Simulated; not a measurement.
# C3H4SSi: one molecule under many settings

Aim: run C3H4SSi under a spread of inputs, and see what each costs and gives.

The runs use an electronic-structure code, Gaussian basis; the settings change from run to run.

**1. The geometry**

The geometry comes from an earlier relaxation with PBE0-D4 in a triple-zeta def2 set; it is a stationary point, not always the lowest conformer.

9 atoms, charge 0, spin multiplicity 1.

Atoms are counted from 1 here; the program's logs count them from 0.

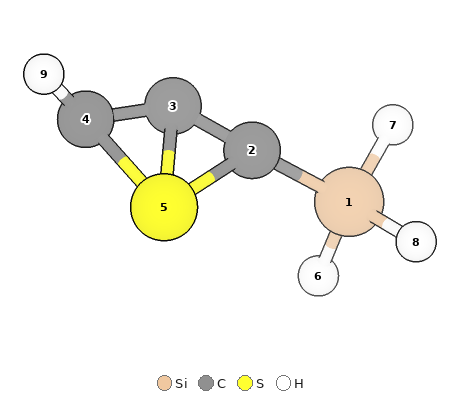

The structure; silicon light orange, carbon grey, sulfur yellow, hydrogen white; atoms are numbered from 1 in the order of the file.

As a file:

```mol
C3H4SSi
  3D, bonds by distance, orders not assigned

  9 10  0  0  0  0  0  0  0  0999 V2000
    0.8510   -0.8427   -1.2680 Si  0  0
   -0.0980   -0.2885    0.2011 C   0  0
   -0.0792    0.4994    1.2507 C   0  0
   -0.8440    1.4751    1.7374 C   0  0
   -1.7385    0.6258    0.2950 S   0  0
    1.1870    0.2817   -2.1801 H   0  0
    2.0934   -1.4625   -0.7451 H   0  0
    0.0493   -1.8447   -2.0093 H   0  0
   -1.3326    1.5102    2.7014 H   0  0
  1  2  8  0
  1  6  8  0
  1  7  8  0
  1  8  8  0
  2  3  8  0
  2  5  8  0
  3  4  8  0
  3  5  8  0
  4  5  8  0
  4  9  8  0
M  END
```

**2. B3LYP5/pcseg-2**

Set apart from the defaults: unrestricted orbitals, coordinates scaled by 0.96, a grid of angular degree 47, relativity set to none, high accuracy.

The input, in.yaml:

```yaml
crystal:
  periodic: [false, false, false]
  atoms:
    - {symbol: Si, position_ang: [0.816951, -0.809019, -1.217287]}
    - {symbol: C, position_ang: [-0.094051, -0.276989, 0.193040]}
    - {symbol: C, position_ang: [-0.076067, 0.479395, 1.200631]}
    - {symbol: C, position_ang: [-0.810228, 1.416096, 1.667886]}
    - {symbol: S, position_ang: [-1.668996, 0.600775, 0.283217]}
    - {symbol: H, position_ang: [1.139557, 0.270392, -2.092912]}
    - {symbol: H, position_ang: [2.009620, -1.403956, -0.715317]}
    - {symbol: H, position_ang: [0.047335, -1.770931, -1.928955]}
    - {symbol: H, position_ang: [-1.279256, 1.449788, 2.593377]}
basis:
  gaussian: {orbitals: pcseg-2, final_grid: {core_spheres: 20, valence_spheres: 16, degree: 47}}
magnetization: {spin_polarized: true, initial_magnetization: 0}
hamiltonian: {xc: {name: B3LYP5}, pseudopotentials: {relativity: none}}
accuracy: high
```

Launch:

```sh
$ dft run in.yaml --threads 2 --pin off --events-out ev --progress --plain --max-ram 4352MiB
```

Standard output:

```text
Functional definition: B3LYP5
  name "B3LYP5"
  cite "Stephens, Devlin, Chabalowski & Frisch, J. Phys. Chem. 98, 11623 (1994) doi:10.1021/j100096a001"
  cite "Becke, Phys. Rev. A 38, 3098 (1988) doi:10.1103/PhysRevA.38.3098"
  cite "Lee, Yang & Parr, Phys. Rev. B 37, 785 (1988) doi:10.1103/PhysRevB.37.785"
  cite "Vosko, Wilk & Nusair, Can. J. Phys. 58, 1200 (1980) doi:10.1139/p80-159"
  parameter a0 = 0.2
  parameter ax = 0.72
  parameter ac = 0.81
  exchange = (1 - a0 - ax)*slater_x + ax*b88_x + a0*exact_x
  correlation = (1 - ac)*vwn5_c + ac*lyp_c
3885 factors; integrals over basis functions are off by at most 1.0e-8 eV
mean field evaluation 1: about -21870.2905 eV, gradient 4.7e1 eV
mean field evaluation 2: about -21850.9508 eV, gradient 7.6e1 eV
mean field evaluation 4: about -21880.6854 eV, gradient 7.9e0 eV
mean field evaluation 8: about -21881.2197 eV, gradient 4.5e-1 eV
mean field evaluation 16: about -21881.2207 eV, gradient 3.1e-4 eV
mean field -21881.22070819 eV, -804.1200294017 hartree, gradient 4.1e-8 eV, S^2 0.000000; 0 other end points of the search recorded, 0 dependent functions left out
reference -21881.22075030 eV, -804.1200309493 hartree; 26, 26 occupied and 188, 188 virtual orbitals, 3885 factors
Total energy: -21881.22075030 eV, -804.1200309493 hartree
```

Run time: 37 s. Hardware: 2 threads of Arm Neoverse V1, shared host; peak memory 1.5 GiB.

⟨S²⟩ 0.000.

**3. B2GP-PLYP/def2-mTZVP**

Options: a point charge of -1.00 e beside it.

The input, in.yaml:

```yaml
crystal:
  periodic: [false, false, false]
  atoms:
    - {symbol: Si, position_ang: [0.850990, -0.842728, -1.268008]}
    - {symbol: C, position_ang: [-0.097970, -0.288530, 0.201084]}
    - {symbol: C, position_ang: [-0.079236, 0.499370, 1.250657]}
    - {symbol: C, position_ang: [-0.843988, 1.475100, 1.737381]}
    - {symbol: S, position_ang: [-1.738537, 0.625808, 0.295017]}
    - {symbol: H, position_ang: [1.187038, 0.281658, -2.180116]}
    - {symbol: H, position_ang: [2.093355, -1.462454, -0.745122]}
    - {symbol: H, position_ang: [0.049308, -1.844719, -2.009328]}
    - {symbol: H, position_ang: [-1.332558, 1.510196, 2.701434]}
basis:
  gaussian: {orbitals: def2-mTZVP, point_charges: [{charge: -1.00, position_ang: [4.942, 0.273, -0.760]}]}
hamiltonian: {xc: {name: B2GP-PLYP}}
```

The command is unchanged.

Standard output:

```text
Functional definition: B2GP-PLYP
  name "B2GP-PLYP"
  cite "Karton, Tarnopolsky, Lamère, Schatz & Martin, J. Phys. Chem. A 112, 12868 (2008) doi:10.1021/jp801805p"
  cite "Becke, Phys. Rev. A 38, 3098 (1988) doi:10.1103/PhysRevA.38.3098"
  cite "Lee, Yang & Parr, Phys. Rev. B 37, 785 (1988) doi:10.1103/PhysRevB.37.785"
  parameter a = 0.65
  parameter c = 0.36
  exchange = (1 - a)*b88_x + a*exact_x
  correlation = (1 - c)*lyp_c + c*(mp2_os + mp2_ss)
1044 factors; integrals over basis functions are off by at most 9.2e-4 eV
mean field evaluation 1: about -21860.8623 eV, gradient 3.1e1 eV
mean field evaluation 2: about -21860.8683 eV, gradient 3.1e1 eV
mean field evaluation 4: about -21863.4156 eV, gradient 4.6e0 eV
mean field evaluation 8: about -21863.4804 eV, gradient 2.4e-1 eV
mean field evaluation 16: about -21863.4810 eV, gradient 1.2e-4 eV
mean field -21863.48095853 eV, -803.4681056265 hartree, gradient 4.4e-6 eV, S^2 0.000000; 0 other end points of the search recorded, 0 dependent functions left out
13 core orbitals not correlated: weight in the atoms' cores, before any rotation towards them, 1.000 or more for the frozen orbitals, at most 0.000 for the correlated occupied ones
reference -21863.48109157 eV, -803.4681105154 hartree; 13, 13 occupied and 87, 87 virtual orbitals, 1044 factors
second order -19.84205197 eV of doubles, -0.00000000 eV of singles
Total energy: -21870.62423028 eV, -803.7306160211 hartree
```

Wall time 3.4 s (2 threads of Arm Neoverse V1, shared host).

**4. r2SCANh/aug-cc-pVDZ**

This run has atoms shaken by 0.03 Å, density fitting with cc-pVTZ-jkfit, a point charge of -1.00 e beside it, D3(BJ) dispersion.

The input, in.yaml:

```yaml
crystal:
  periodic: [false, false, false]
  atoms:
    - {symbol: Si, position_ang: [0.819015, -0.808061, -1.337225]}
    - {symbol: C, position_ang: [-0.090286, -0.289456, 0.177234]}
    - {symbol: C, position_ang: [-0.062779, 0.510121, 1.227604]}
    - {symbol: C, position_ang: [-0.759499, 1.501375, 1.727867]}
    - {symbol: S, position_ang: [-1.768760, 0.613575, 0.284984]}
    - {symbol: H, position_ang: [1.165703, 0.271679, -2.185561]}
    - {symbol: H, position_ang: [2.102342, -1.454443, -0.731419]}
    - {symbol: H, position_ang: [0.039235, -1.885117, -2.021503]}
    - {symbol: H, position_ang: [-1.312512, 1.513584, 2.682191]}
basis:
  gaussian: {orbitals: aug-cc-pVDZ, fitting: {mean_field: cc-pVTZ-jkfit}, point_charges: [{charge: -1.00, position_ang: [5.892, -0.957, -0.037]}]}
hamiltonian: {xc: {name: r2SCANh}, dispersion: d3bj}
```

Same command.

Standard output:

```text
Warning: the engine holds no damping parameters fitted to this dispersion correction and functional, so the run takes those fitted to r2scanh beside the three-body term, which d3bj leaves out (hamiltonian.dispersion, under Limitations)
Functional definition: r2SCANh
  name "r2SCANh"
  cite "Bursch, Neugebauer, Ehlert & Grimme, J. Chem. Phys. 156, 134105 (2022) doi:10.1063/5.0086040"
  cite "Furness, Kaplan, Ning, Perdew & Sun, J. Phys. Chem. Lett. 11, 8208 (2020) doi:10.1021/acs.jpclett.0c02405"
  cite "Furness, Kaplan, Ning, Perdew & Sun, J. Phys. Chem. Lett. 11, 9248 (2020) doi:10.1021/acs.jpclett.0c03077"
  parent r2scan
  parameter a = 0.1
  parameter k0 = 0.174
  parameter k1 = 0.065
  parameter a1 = 4.9479
  exchange = (1 - a)*r2scan_x(k0 = k0, k1 = k1, a1 = a1) + a*exact_x
  correlation = r2scan_c
599 factors; integrals over basis functions are off by at most 2.7e-1 eV
mean field evaluation 1: about -21871.3280 eV, gradient 5.7e1 eV
mean field evaluation 2: about -21849.1001 eV, gradient 1.0e2 eV
mean field evaluation 4: about -21880.1472 eV, gradient 1.2e1 eV
mean field evaluation 8: about -21880.5020 eV, gradient 2.8e-1 eV
mean field evaluation 16: about -21880.5023 eV, gradient 4.4e-5 eV
mean field -21880.50227081 eV, -804.0936273152 hartree, gradient 4.4e-5 eV, S^2 0.000000; 0 other end points of the search recorded, 0 dependent functions left out
reference -21880.50230338 eV, -804.0936285119 hartree; 26, 26 occupied and 133, 133 virtual orbitals, 599 factors
Total energy: -21880.57381501 eV, -804.0962565162 hartree
```

It took 6.5 s on 2 threads of Arm Neoverse V1, shared host; peak memory 0.26 GiB.

**5. B2PLYP/def2-SVPD**

Set apart from the defaults: multiplicity 3, high accuracy, the search for lower states set to off.

The input, in.yaml:

```yaml
crystal:
  periodic: [false, false, false]
  atoms:
    - {symbol: Si, position_ang: [0.850990, -0.842728, -1.268008]}
    - {symbol: C, position_ang: [-0.097970, -0.288530, 0.201084]}
    - {symbol: C, position_ang: [-0.079236, 0.499370, 1.250657]}
    - {symbol: C, position_ang: [-0.843988, 1.475100, 1.737381]}
    - {symbol: S, position_ang: [-1.738537, 0.625808, 0.295017]}
    - {symbol: H, position_ang: [1.187038, 0.281658, -2.180116]}
    - {symbol: H, position_ang: [2.093355, -1.462454, -0.745122]}
    - {symbol: H, position_ang: [0.049308, -1.844719, -2.009328]}
    - {symbol: H, position_ang: [-1.332558, 1.510196, 2.701434]}
basis:
  gaussian: {orbitals: def2-SVPD}
magnetization: {spin_polarized: true, initial_magnetization: 2}
hamiltonian: {xc: {name: B2PLYP}}
accuracy: high
scf: {lower_state_search: off}
output: {forces: true}
```

Same command.

Standard output:

```text
Functional definition: B2PLYP
  name "B2PLYP"
  cite "Grimme, J. Chem. Phys. 124, 034108 (2006) doi:10.1063/1.2148954"
  cite "Becke, Phys. Rev. A 38, 3098 (1988) doi:10.1103/PhysRevA.38.3098"
  cite "Lee, Yang & Parr, Phys. Rev. B 37, 785 (1988) doi:10.1103/PhysRevB.37.785"
  parameter a = 0.53
  parameter c = 0.27
  exchange = (1 - a)*b88_x + a*exact_x
  correlation = (1 - c)*lyp_c + c*(mp2_os + mp2_ss)
these checks for a lower state are left out or cut short: starts, cluster_reference, orbital_swaps, neighbouring_geometries, increment
2867 factors; integrals over basis functions are off by at most 3.7e-9 eV
mean field evaluation 1: about -21851.6454 eV, gradient 3.0e1 eV
mean field evaluation 2: about -21851.6474 eV, gradient 3.0e1 eV
mean field evaluation 4: about -21856.7964 eV, gradient 2.9e0 eV
mean field evaluation 8: about -21856.9098 eV, gradient 2.5e-1 eV
mean field evaluation 16: about -21856.9111 eV, gradient 3.4e-3 eV
mean field evaluation 32: about -21856.9111 eV, gradient 1.5e-5 eV
mean field -21856.91109701 eV, -803.2266676686 hartree, gradient 8.2e-8 eV, S^2 2.024514; 0 other end points of the search recorded, 0 dependent functions left out
13 core orbitals not correlated: weight in the atoms' cores, before any rotation towards them, 1.000 or more for the frozen orbitals, at most 0.000 for the correlated occupied ones
reference -21856.91112622 eV, -803.2266687421 hartree; 14, 12 occupied and 116, 118 virtual orbitals, 2867 factors
second order -21.54439978 eV of doubles, -0.00000000 eV of singles
the calculation of the forces begins
Total energy: -21862.72811416 eV, -803.4404391060 hartree
Atom 0 at     0.850990    -0.842728    -1.268008 Å, force     0.210300    -0.221831    -0.203897 eV/Å
Atom 1 at    -0.097970    -0.288530     0.201084 Å, force    -2.116447    -0.023561    -1.772087 eV/Å
Atom 2 at    -0.079236     0.499370     1.250657 Å, force     7.426977    -0.755649     4.913235 eV/Å
Atom 3 at    -0.843988     1.475100     1.737381 Å, force    -2.260813     0.467485    -1.378602 eV/Å
Atom 4 at    -1.738537     0.625808     0.295017 Å, force    -3.143004     0.422148    -1.752377 eV/Å
Atom 5 at     1.187038     0.281658    -2.180116 Å, force     0.007491     0.010590    -0.023434 eV/Å
Atom 6 at     2.093355    -1.462454    -0.745122 Å, force     0.019625     0.004928    -0.022709 eV/Å
Atom 7 at     0.049308    -1.844719    -2.009328 Å, force    -0.010158    -0.007105    -0.041340 eV/Å
Atom 8 at    -1.332558     1.510196     2.701434 Å, force    -0.133971     0.102995     0.281211 eV/Å
Dipole moment:    -0.184171    -0.074482    -0.065514 e Å
Checks for a lower state left out: starts, cluster_reference, orbital_swaps, neighbouring_geometries, increment
```

It took 89 s on 2 threads of Arm Neoverse V1, shared host; peak memory 1.1 GiB.

Largest force 8.937 eV/Å, dipole 1.00 D, ⟨S²⟩ 2.025.

[end of part 1 of 2]
